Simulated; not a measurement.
## AgCl (Fm-3m): Pb_Ag, q = 0

How does the lattice of AgCl (Fm-3m) respond to Pb_Ag at charge 0, and which states lie at the filling edge? The model is a cell of 54 host atoms with 1 Ag taken out and 1 Pb put in.

Program: an electronic-structure code. Level of theory: plane-wave PAW DFT, r2SCAN; relaxation and single points of a defect supercell. Results are calculated unless marked as measured.

## Step 1: The structure

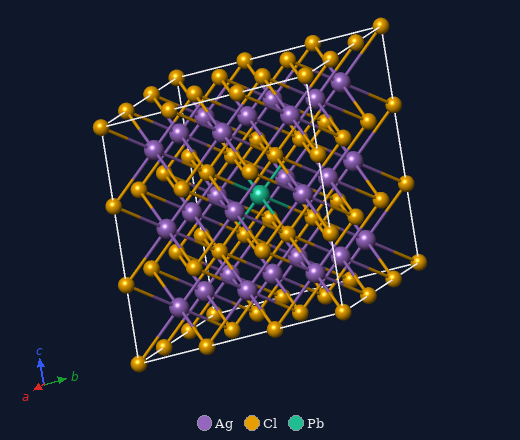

The cell as given, slightly off an axis (silver purple, chlorine orange, lead teal). Bonds to atoms that aren't drawn are left out. Some periodic images of atoms are drawn too.

The cell holds 54 atoms: 26 Ag, 27 Cl and 1 Pb. Its edges and angles: a = 11.763 Å, b = 11.763 Å, c = 11.763 Å, α = 60.0°, β = 60.0°, γ = 60.0°. It derives from AgCl (space group Fm-3m). Nearest the centre at fractional (0.667, 0.667, 0.333): Pb51 at 0.00 Å, Cl28 at 2.77 Å, Cl44 at 2.77 Å, Cl32 at 2.77 Å, Cl50 at 2.77 Å, Cl46 at 2.77 Å, Cl34 at 2.77 Å, Ag47 at 3.92 Å.

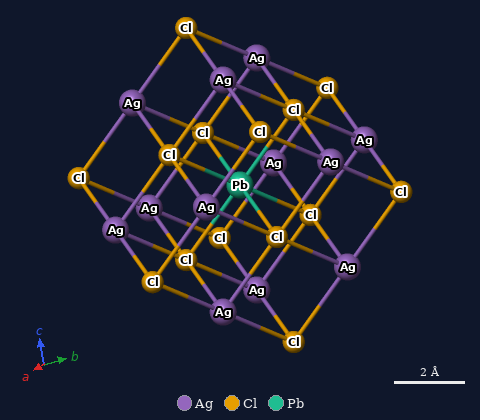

The atoms within 5 Å of the centre.

Screening for the image-charge correction: ε∞ = 5.33, ε0 = 16.41, computed on the host (DFPT, PBEsol, on the r2SCAN cell), and a cell off the functional's own equilibrium shifts the ionic part.

The cell's shortest repeat is 11.8 Å.

The run is spin-polarised, with the moment locked to 1 μB.

## Step 2: Relaxing the atoms, r2SCAN

Each atom starts 0.05 Å or so off its site in a random direction: a symmetric start keeps its symmetry, and would miss off-centre moves and Jahn–Teller distortions. Forces are taken at one point at (¼, ¼, ¼). The electron count is odd, so at least one spin is unpaired; this run locks the moment at 1 μB.

Input file q0_M1.relax/input.yaml:

```yaml
crystal:
  lattice:
    - [0.0, 8.317989, 8.317989]
    - [8.317989, 0.0, 8.317989]
    - [8.317989, 8.317989, 0.0]
  atoms:
    - { symbol: Ag, position: [0.0, 0.0, 0.0] }
    - { symbol: Cl, position: [0.16666667, 0.16666667, 0.16666667] }
    - { symbol: Ag, position: [0.0, 0.0, 0.33333333] }
    - { symbol: Cl, position: [0.16666667, 0.16666667, 0.5] }
    - { symbol: Ag, position: [0.0, 0.0, 0.66666667] }
    - { symbol: Cl, position: [0.16666667, 0.16666667, 0.83333333] }
    - { symbol: Ag, position: [0.0, 0.33333333, 0.0] }
    - { symbol: Cl, position: [0.16666667, 0.5, 0.16666667] }
    - { symbol: Ag, position: [0.0, 0.33333333, 0.33333333] }
    - { symbol: Cl, position: [0.16666667, 0.5, 0.5] }
    - { symbol: Ag, position: [0.0, 0.33333333, 0.66666667] }
    - { symbol: Cl, position: [0.16666667, 0.5, 0.83333333] }
    - { symbol: Ag, position: [0.0, 0.66666667, 0.0] }
    - { symbol: Cl, position: [0.16666667, 0.83333333, 0.16666667] }
    - { symbol: Ag, position: [0.0, 0.66666667, 0.33333333] }
    - { symbol: Cl, position: [0.16666667, 0.83333333, 0.5] }
    - { symbol: Ag, position: [0.0, 0.66666667, 0.66666667] }
    - { symbol: Cl, position: [0.16666667, 0.83333333, 0.83333333] }
    - { symbol: Ag, position: [0.33333333, 0.0, 0.0] }
    - { symbol: Cl, position: [0.5, 0.16666667, 0.16666667] }
    - { symbol: Ag, position: [0.33333333, 0.0, 0.33333333] }
    - { symbol: Cl, position: [0.5, 0.16666667, 0.5] }
    - { symbol: Ag, position: [0.33333333, 0.0, 0.66666667] }
    - { symbol: Cl, position: [0.5, 0.16666667, 0.83333333] }
    - { symbol: Ag, position: [0.33333333, 0.33333333, 0.0] }
    - { symbol: Cl, position: [0.5, 0.5, 0.16666667] }
    - { symbol: Ag, position: [0.33333333, 0.33333333, 0.33333333] }
    - { symbol: Cl, position: [0.5, 0.5, 0.5] }
    - { symbol: Ag, position: [0.33333333, 0.33333333, 0.66666667] }
    - { symbol: Cl, position: [0.5, 0.5, 0.83333333] }
    - { symbol: Ag, position: [0.33333333, 0.66666667, 0.0] }
    - { symbol: Cl, position: [0.5, 0.83333333, 0.16666667] }
    - { symbol: Ag, position: [0.33333333, 0.66666667, 0.33333333] }
    - { symbol: Cl, position: [0.5, 0.83333333, 0.5] }
    - { symbol: Ag, position: [0.33333333, 0.66666667, 0.66666667] }
    - { symbol: Cl, position: [0.5, 0.83333333, 0.83333333] }
    - { symbol: Ag, position: [0.66666667, 0.0, 0.0] }
    - { symbol: Cl, position: [0.83333333, 0.16666667, 0.16666667] }
    - { symbol: Ag, position: [0.66666667, 0.0, 0.33333333] }
    - { symbol: Cl, position: [0.83333333, 0.16666667, 0.5] }
    - { symbol: Ag, position: [0.66666667, 0.0, 0.66666667] }
    - { symbol: Cl, position: [0.83333333, 0.16666667, 0.83333333] }
    - { symbol: Ag, position: [0.66666667, 0.33333333, 0.0] }
    - { symbol: Cl, position: [0.83333333, 0.5, 0.16666667] }
    - { symbol: Ag, position: [0.66666667, 0.33333333, 0.33333333] }
    - { symbol: Cl, position: [0.83333333, 0.5, 0.5] }
    - { symbol: Ag, position: [0.66666667, 0.33333333, 0.66666667] }
    - { symbol: Cl, position: [0.83333333, 0.5, 0.83333333] }
    - { symbol: Ag, position: [0.66666667, 0.66666667, 0.0] }
    - { symbol: Cl, position: [0.83333333, 0.83333333, 0.16666667] }
    - { symbol: Pb, position: [0.66666667, 0.66666667, 0.33333333] }
    - { symbol: Cl, position: [0.83333333, 0.83333333, 0.5] }
    - { symbol: Ag, position: [0.66666667, 0.66666667, 0.66666667] }
    - { symbol: Cl, position: [0.83333333, 0.83333333, 0.83333333] }
  host:
    repeats: [3, 3, 3]
    atoms:
      - { symbol: Ag, position: [0.0, 0.0, 0.0] }
      - { symbol: Cl, position: [0.5, 0.5, 0.5] }
basis:
  ecutwfc: 500
  xc_grid: 2
hamiltonian:
  xc: r2scan
  pseudopotentials: { kind: paw, paw: { folder: soft_1 } }
kpoints:
  mp_grid: { grid: [1, 1, 1], shift: [0.25, 0.25, 0.25] }
magnetization:
  spin_polarized: true
  initial_magnetization: 1
  spin_locking: { lock_magnetization: hard }
scf:
  occupations: { method: fixed }
  max_iter: 80
output:
  forces: true
  charged_corrections:
    epsilon: 5.33
    static_epsilon: 16.41
    defect_position: [0.666667, 0.666667, 0.333333]
relax:
  f_tol: 0.02
  max_steps: 80
  random_displacement: { amplitude: 0.05, seed: 3584 }
checkpoint:
  write: "../q0_M1.relax.run"
  compress: false
  write_wavefunctions: true
  write_every: 100000
```

Command:

```console
> dft run input.yaml --threads 8 --pin off --max-ram 15073MiB --backend cpu --events-out ev --progress --plain --runs-dir out
```

Numbers of over 12 decimals in the logs are rounded to 6 here.

The log of the run:

```text
[... repeated set-up lines and file paths are left out, and long positions are rounded to six places ...]
Warning: This run holds its total moment fixed (magnetization.spin_locking.lock_magnetization: hard) and mixes its density by anderson or broyden (scf.mixing.algorithm, typed or taken by auto). [...]
Engine: dft, aarch64-unknown-linux-gnu
Pseudopotentials: kind: paw
Pseudopotential: Ag, paw, valence charge 19, recommended cutoff 500 eV (meta_gga), soft_1/Ag.paw
Pseudopotential: Cl, paw, valence charge 7, recommended cutoff 500 eV (meta_gga), soft_1/Cl.paw
Pseudopotential: Pb, paw, valence charge 14, recommended cutoff 500 eV (meta_gga), soft_1/Pb.paw
Functional definition: r2SCAN
  parameter k0 = 0.174
  parameter k1 = 0.065
  parameter a1 = 4.9479
  exchange = r2scan_x(k0 = k0, k1 = k1, a1 = a1)
  correlation = r2scan_c
Crystal: 54 atoms, lattice volume = 1151.026 Å³
Basis set: ecut = 500 eV, 29123 PW (Γ), exchange–correlation on 180×180×180 points (8 copies of the dense FFT grid, shifted against one another)
Bands: 419, of which v1, the nominal top of the filled ones, is band 349 counted from 1 (348 counted from 0)
Symmetry: 1 space group operations
k-points: 1
Non-local potential: Ag, projectors of the file, l = 0: 3, l = 1: 2, l = 2: 2, l = 3: 1
Non-local potential: Cl, projectors of the file, l = 0: 2, l = 1: 2, l = 2: 1
Non-local potential: Pb, projectors of the file, l = 0: 2, l = 1: 2, l = 2: 2, l = 3: 1
PAW form: soft (Blöchl's): semilocal exchange-correlation on the pseudo side does not see the compensation charge
PAW frozen core: Ag, regenerated for the run's functional (the file was generated under x = pbe(κ = 0.804, μ = 0.219515), c = pbe(β = 0.066725))
PAW frozen core: Cl, regenerated for the run's functional (the file was generated under x = pbe(κ = 0.804, μ = 0.219515), c = pbe(β = 0.066725))
PAW frozen core: Pb, regenerated for the run's functional (the file was generated under x = pbe(κ = 0.804, μ = 0.219515), c = pbe(β = 0.066725))
PAW one-centre angular grid: Ag, 590 points (default); XC on 160 Gauss nodes
PAW one-centre angular grid: Cl, 302 points (default); XC on 160 Gauss nodes
PAW one-centre angular grid: Pb, 590 points (default); XC on 160 Gauss nodes
Initial density: superposition of atomic densities (chi_scale 0.1, normalization cell, long waves kept (reshape's long-wave potential 0.32 eV rms))
Starting moments: Σ|m| = 1 μB on 54 of 54 sites
Initial wavefunctions: pseudopotential atomic-orbital guess
Functional: x = r2scan, c = r2scan; τ floored in thin density (d = 2e-4 eV/Å³)
SCF iter   1: F=—  HF=-238936.459648 eV  |F-HF|=—  |Δ(HF+E_count)|=         —  Δρ=3.25e-2 (↑3.13e-2 ↓3.25e-2)  dr2=6.74e1  dr2_τ=1.92e-1  dr2_m=7.38e-3  M=1.000 μB ∫|m|=1.011 μB  β_m=1.20  ethr=3.10e-3  ⟨swp⟩=5.0  Hψ=2328  notcnv=0  defer=132
preconditioner: auto → Resta (q_TF=auto, 2.509 Å⁻¹)  ε∞=5.5  [insulator: Δε(μ)=1.122 eV  Ē_g=11.470 eV  n_scr=330 (ndim 8)  ℏωp=24.2 eV  f_vac=0.010  ε∞_Penn≈5.5]
spin=Collinear: Resta preconditioning applied to the charge; magnetization (m = ρ↑ − ρ↓) channel mixes plain (no charge-response kernel on spin).
SCF iter   2: F=—  HF=-238921.781108 eV  |F-HF|=—  |Δ(HF+E_count)|=    1.47e1  Δρ=1.68e-2 (↑1.68e-2 ↓1.67e-2)  dr2=2.27e1  dr2_τ=1.42e-1  dr2_m=4.28e-4  M=1.000 μB ∫|m|=1.050 μB  β_m=1.20  ethr=3.10e-3  ⟨swp⟩=3.0  Hψ=1245  notcnv=0  defer=134  κ⁻¹=1.0e0(r=1)
SCF iter   3: F=—  HF=-238915.595098 eV  |F-HF|=—  |Δ(HF+E_count)|=    6.19e0  Δρ=6.68e-3 (↑6.68e-3 ↓6.63e-3)  dr2=1.98e0  dr2_τ=1.11e-2  dr2_m=5.15e-4  M=1.000 μB ∫|m|=1.080 μB  β_m=1.20  ethr=3.10e-3  ⟨swp⟩=3.0  Hψ=1249  notcnv=0  defer=133  κ⁻¹=1.5e-2(r=2)
SCF iter   4: F=—  HF=-238915.473229 eV  |F-HF|=—  |Δ(HF+E_count)|=   1.22e-1  Δρ=3.70e-3 (↑3.68e-3 ↓3.70e-3)  dr2=7.53e-1  dr2_τ=2.81e-3  dr2_m=2.84e-4  M=1.000 μB ∫|m|=1.070 μB  β_m=1.20  ethr=2.84e-4  ⟨swp⟩=3.0  Hψ=940  notcnv=0  defer=137  κ⁻¹=6.6e-3(r=3)
SCF iter   5: F=—  HF=-238915.389198 eV  |F-HF|=—  |Δ(HF+E_count)|=   8.40e-2  Δρ=1.08e-3 (↑1.06e-3 ↓1.08e-3)  dr2=6.76e-2  dr2_τ=5.40e-4  dr2_m=2.53e-4  M=1.000 μB ∫|m|=1.077 μB  β_m=1.20  ethr=1.08e-4  ⟨swp⟩=6.0  Hψ=2272  notcnv=0  defer=137  κ⁻¹=1.8e-4(r=4)
SCF iter   6: F=—  HF=-238915.379134 eV  |F-HF|=—  |Δ(HF+E_count)|=   1.01e-2  Δρ=5.42e-4 (↑5.42e-4 ↓5.21e-4)  dr2=1.49e-2  dr2_τ=1.81e-4  dr2_m=4.88e-4  M=1.000 μB ∫|m|=1.082 μB  β_m=1.20  ethr=9.70e-6  ⟨swp⟩=3.0  Hψ=1431  notcnv=0  defer=137  κ⁻¹=1.3e-4(r=5)
SCF iter   7: F=—  HF=-238915.379752 eV  |F-HF|=—  |Δ(HF+E_count)|=   6.18e-4  Δρ=3.00e-4 (↑2.94e-4 ↓3.00e-4)  dr2=2.99e-3  dr2_τ=4.31e-5  dr2_m=6.13e-6  M=1.000 μB ∫|m|=1.080 μB  β_m=1.20  ethr=2.14e-6  ⟨swp⟩=4.0  Hψ=1413  notcnv=0  defer=137  κ⁻¹=2.1e-5(r=6)
SCF iter   8: F=—  HF=-238915.382640 eV  |F-HF|=—  |Δ(HF+E_count)|=   2.89e-3  Δρ=1.84e-4 (↑1.84e-4 ↓1.80e-4)  dr2=1.03e-3  dr2_τ=1.84e-5  dr2_m=5.47e-6  M=1.000 μB ∫|m|=1.078 μB  β_m=1.20  ethr=4.29e-7  ⟨swp⟩=2.0  Hψ=1057  notcnv=0  defer=137  κ⁻¹=1.3e-5(r=7)
SCF iter   9: F=—  HF=-238915.383096 eV  |F-HF|=—  |Δ(HF+E_count)|=   4.56e-4  Δρ=3.99e-5 (↑3.99e-5 ↓3.98e-5)  dr2=6.81e-5  dr2_τ=1.46e-6  dr2_m=5.84e-7  M=1.000 μB ∫|m|=1.078 μB  β_m=1.20  ethr=1.47e-7  ⟨swp⟩=2.0  Hψ=1197  notcnv=0  defer=137  κ⁻¹=1.4e-6(r=8)
[...]
greatest PAW one-centre occupation: 1.002 electrons in one spin orbital (limit 2), on the Ag atom at site 48 (counted from 0), in its partial waves of l = 0
relax step   1: F+E_penalty+E_count = -238915.38310989 eV  Δ(F+E_penalty+E_count) = +0.000e0 eV  max|allowed force component| = 8.277e-1 eV/Å  Δτ_max = 0.0000 Å  (12 SCF iters, dr2 threshold 1.00e-5 eV, accepted)
[...]
relax step   2: F+E_penalty+E_count = -238915.70116050 eV  Δ(F+E_penalty+E_count) = -3.181e-1 eV  max|allowed force component| = 4.169e-1 eV/Å  Δτ_max = 0.1958 Å  (9 SCF iters, dr2 threshold 4.28e-5 eV, accepted)
relax step   3: F+E_penalty+E_count = -238915.83779342 eV  Δ(F+E_penalty+E_count) = -1.366e-1 eV  max|allowed force component| = 2.152e-2 eV/Å  Δτ_max = 0.0956 Å  (8 SCF iters, dr2 threshold 1.09e-5 eV, accepted)
[...]
relax step   4: F+E_penalty+E_count = -238915.83870126 eV  Δ(F+E_penalty+E_count) = -9.078e-4 eV  max|allowed force component| = 1.344e-2 eV/Å  Δτ_max = 0.0203 Å  (9 SCF iters, accepted)
NSCF: frozen V_eff on 1 k-points
the band table was solved once a step of the walk had ended and its energy, with any forces and stress, was formed, with the checks that follow a solve (3417 applications of the Hamiltonian). They found nothing against the state; [...]
iter 1 solved again at ethr=2.00e-12 eV; its pass at ethr=3.10e-3 eV (dr2=1.39e-8 eV) is discarded
SCF iter   1: F=—  HF=-238915.838701 eV  |F-HF|=—  |Δ(HF+E_count)|=         —  Δρ=6.39e-7 (↑6.22e-7 ↓6.39e-7)  dr2=1.38e-8  dr2_τ=1.33e-10  dr2_m=3.79e-10  M=1.000 μB ∫|m|=1.075 μB  β_m=1.20  ethr=2.00e-12  ⟨swp⟩=2.0  Hψ=2940  notcnv=0
SCF iter   2: F=-238915.838701 eV  HF=-238915.838701 eV  |F-HF|=1.22e-9  |Δ(HF+E_count)|=   1.30e-8  Δρ=4.24e-7 (↑4.23e-7 ↓4.24e-7)  dr2=7.41e-9  dr2_τ=4.87e-11  dr2_m=3.65e-11  M=1.000 μB ∫|m|=1.075 μB  ethr=1.99e-12  ⟨swp⟩=2.0  Hψ=1543  notcnv=0
SCF 5 converged in 2 iterations: F = -238915.838701 eV  dr2 = 7.41e-9
NSCF: frozen V_eff on 1 k-points
the band table was solved once a step of the walk had ended and its energy, with any forces and stress, was formed, with the checks that follow a solve (2336 applications of the Hamiltonian). They found nothing against the state; [...]
SCF converged after 2 iterations
Stability not checked: this state was not tested for a lower state beside it, because the mixer in use, unlike msr1, does not test its closes by its own steps (another_mixer; see scf.mixing.algorithm and scf.lower_state_search)
Magnetization: 1.0000 μB (349.0000 up, 348.0000 down)
Absolute magnetization: 1.0951 μB (∫|ρ↑−ρ↓|, with the PAW one-centre terms)
Spin contamination: 0.0002 ħ² per cell (⟨S²⟩ above its minimum at these occupations)
Per-site moments (μB) at R_I (Å): [(0.00644799, 1.122195), (0.00745591, 1.126385), (0.010236, 1.146633), [... 51 left out ...]
Free energy (F): -238915.838701 eV
Harris-Foulkes:  -238915.838701 eV  (|F-HF|=1.22e-9)
Internal energy: -238915.838701 eV  (E = F + TS)
E sigma→0 (E₀):  -238915.838701 eV
Fermi energy:    9.737820 (↑ 9.737820, ↓ 7.776641) eV
--- Per-component energies (eV) ---
  E_band       = -9967.472348
  E_kinetic    = 16646.252142
  E_local      = -82266.459184  (includes V_loc(G=0)·N_el)
  E_nonlocal   = 2078.693646
  E_hartree    = 38142.641638
  E_xc         = -6878.756808
  E_vxc        = -9312.557864  (∫ρ·V_xc dr)
  E_paw        = -131934.290062  (= ΣΔE_a)
  E_vpaw       = -13998.121342  (= ΣTr[D̂ρ^β])
  E_aug_tail   = 0.004607  (compensation charges beyond the density's cutoff)
  E_vtau       = 599.431300  (kinetic-family band-sum trace: ∫τ·v_τ [+ j·A + Jᵃ·Aᵃ] dr)
  E_ewald      = -74687.965049
  E_core_change = -15.959632  (= ΣΔE_core)
  E_smearing   = -0.000000  (= −TS)
  E_closure    = -0.000000  (closes the sum)
  Σ components = -238915.838701   (vs F -238915.838701, Δ=0.00e0)
--- Forces (eV/Å), atoms counted from 1 ---
  atom   1  Ag     0.00379662     0.00544057     0.00084366
  atom   2  Cl    -0.00217333    -0.00204985     0.00092357
  [... 25 atoms left out ...]
  atom  28  Cl    -0.00713751    -0.01203258    -0.00059466
  [... 3 atoms left out ...]
  atom  32  Cl    -0.01243506     0.00136587    -0.01256049
  [... 1 atom left out ...]
  atom  34  Cl    -0.00103399     0.01343278     0.00650755
  atom  35  Ag    -0.00032525     0.00003778     0.00103710
  [... 8 atoms left out ...]
  atom  44  Cl     0.00105645    -0.01164636    -0.00683610
  [... 1 atom left out ...]
  atom  46  Cl     0.01295033    -0.00080725     0.01117730
  atom  47  Ag     0.00087185     0.00087698    -0.00083383
  [... 2 atoms left out ...]
  atom  50  Cl     0.00642165     0.01160268    -0.00072888
  atom  51  Pb     0.00108021     0.00071931    -0.00032653
  [... 1 atom left out ...]
  atom  53  Ag    -0.00164229    -0.00092621    -0.00068751
  [... 1 atom left out ...]
  max |Σ_I F_I| component: 8.39e-4 eV/Å
--- Band table (eV) ---
  k-point 0 ↑: bands = ["-84.2531", "-84.2529", "-84.2529", "-84.2526", [... 411 left out ...] "16.4671", "16.4738", "16.5059", "16.5074"]
  k-point 0 ↓: bands = ["-84.2535", "-84.2533", "-84.2533", "-84.2530", [... 411 left out ...] "16.4949", "16.5017", "16.5225", "16.5238"]
--- Relaxed structure (4 steps of the walk, 4 accepted, 0 SCFs on fresh bases) ---
  F+E_penalty+E_count = -238915.83870126 eV   max|allowed force component| = 1.344e-2 eV/Å
  atoms:
    - { symbol: Ag, position: [0.003993, 0.002854, -0.002600] }
    - { symbol: Cl, position: [0.167244, 0.165839, 0.163680] }
    [... 25 atoms left out ...]
    - { symbol: Cl, position: [0.496267, 0.494202, 0.506297] }
    [... 3 atoms left out ...]
    - { symbol: Cl, position: [0.495850, 0.839783, 0.161286] }
    [... 1 atom left out ...]
    - { symbol: Cl, position: [0.494318, 0.838467, 0.504478] }
    - { symbol: Ag, position: [0.326116, 0.666180, 0.674691] }
    [... 8 atoms left out ...]
    - { symbol: Cl, position: [0.840609, 0.493990, 0.161839] }
    [... 1 atom left out ...]
    - { symbol: Cl, position: [0.839651, 0.492780, 0.504612] }
    - { symbol: Ag, position: [0.668094, 0.324879, 0.674275] }
    [... 2 atoms left out ...]
    - { symbol: Cl, position: [0.839010, 0.838513, 0.159756] }
    - { symbol: Pb, position: [0.667649, 0.666328, 0.333048] }
    [... 1 atom left out ...]
    - { symbol: Ag, position: [0.667188, 0.665995, 0.672685] }
    [... 1 atom left out ...]
```

It took 8.4 min on 8 threads of Arm Neoverse N1, shared host; peak memory 7.1 GiB.

Relaxation path:

```tsv
step	energy less that of the first step (eV)	largest force component (eV/Å)
1	0.0000	0.8277
2	-0.3181	0.4169
3	-0.4547	0.0215
4	-0.4556	0.0134
```

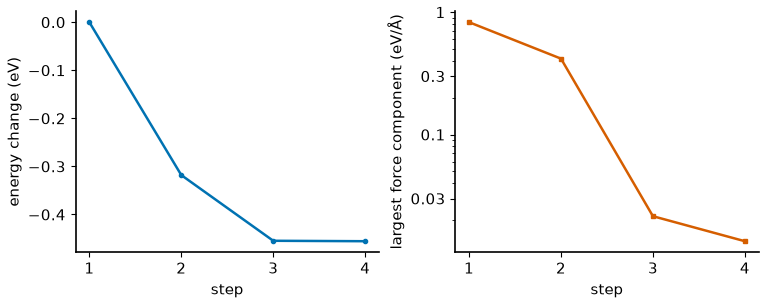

Energy and largest force along the relaxation.

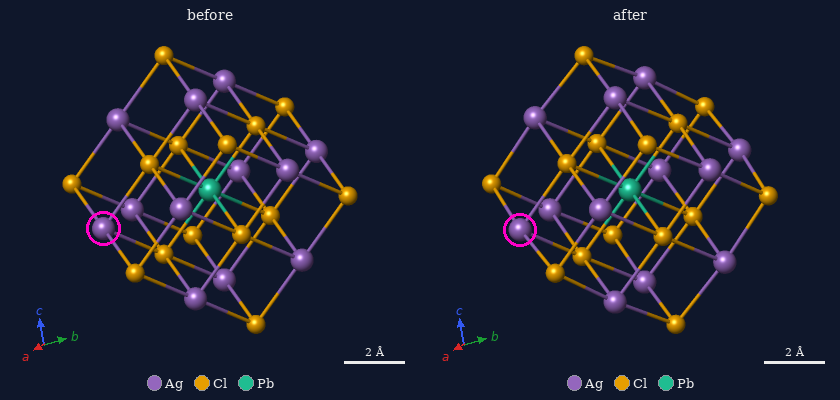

Before and after: the atoms that start within 5 Å of the centre. Ag9, which moves most, is ringed if it is among them.

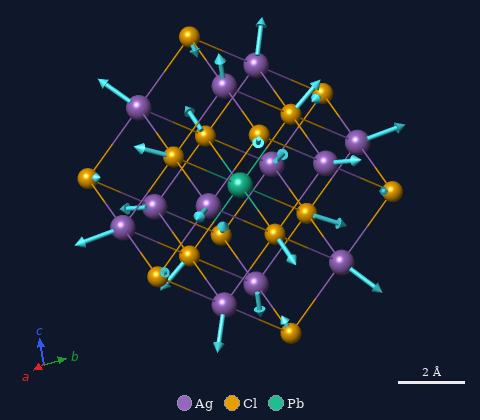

Displacements in the relaxation from the typed sites near the centre, exaggerated, the mean shift taken out; the longest in the cell stands for 0.10 Å.

The atoms that moved most (Å, from the sites as typed, ahead of the random displacement, the mean shift of all atoms taken out):

```tsv
atom	dx	dy	dz	length
Ag9	-0.071	0.070	0.000	0.099
Ag21	0.070	-0.069	-0.001	0.098
Ag35	0.068	0.000	-0.068	0.096
Ag37	0.000	-0.069	0.065	0.095
Ag13	-0.069	-0.001	0.065	0.094
Ag47	-0.002	0.069	-0.063	0.093
Cl50	-0.010	-0.017	0.086	0.088
Cl32	0.014	-0.086	0.015	0.088
```

The largest force component ends at 0.0134 eV/Å, within the tolerance of 0.02 eV/Å. The energy fell by 0.46 eV, counted from the randomly displaced start.

Neighbours of Pb51 at the end:

```tsv
atom	distance (Å)
Cl28	2.857
Cl50	2.858
Cl44	2.858
Cl32	2.858
Cl46	2.858
Cl34	2.858
Ag49	3.989
Ag53	3.991
Ag15	3.993
Ag33	3.994
Ag39	3.995
Ag45	3.997
Ag13	4.015
Ag37	4.015
Ag47	4.015
Ag35	4.018
```

[end of part 1 of 2]

[Logs are printed without paths, hosts, clocks, repeated set-up lines and the standing remarks that a program may print on its own settings, such as how far it seeks lower states.]

[Hosts, paths, dates, database ids (printed as entryN), source tags and the programs' standing remarks are cut or masked in the printed files.]

[A defect's name tells the site on which it was built; relaxed atoms can leave that site.]

[For some hosts the program warned that the k-mesh of the response run may be too coarse for force constants and the static dielectric constant; such warnings are not shown here.]
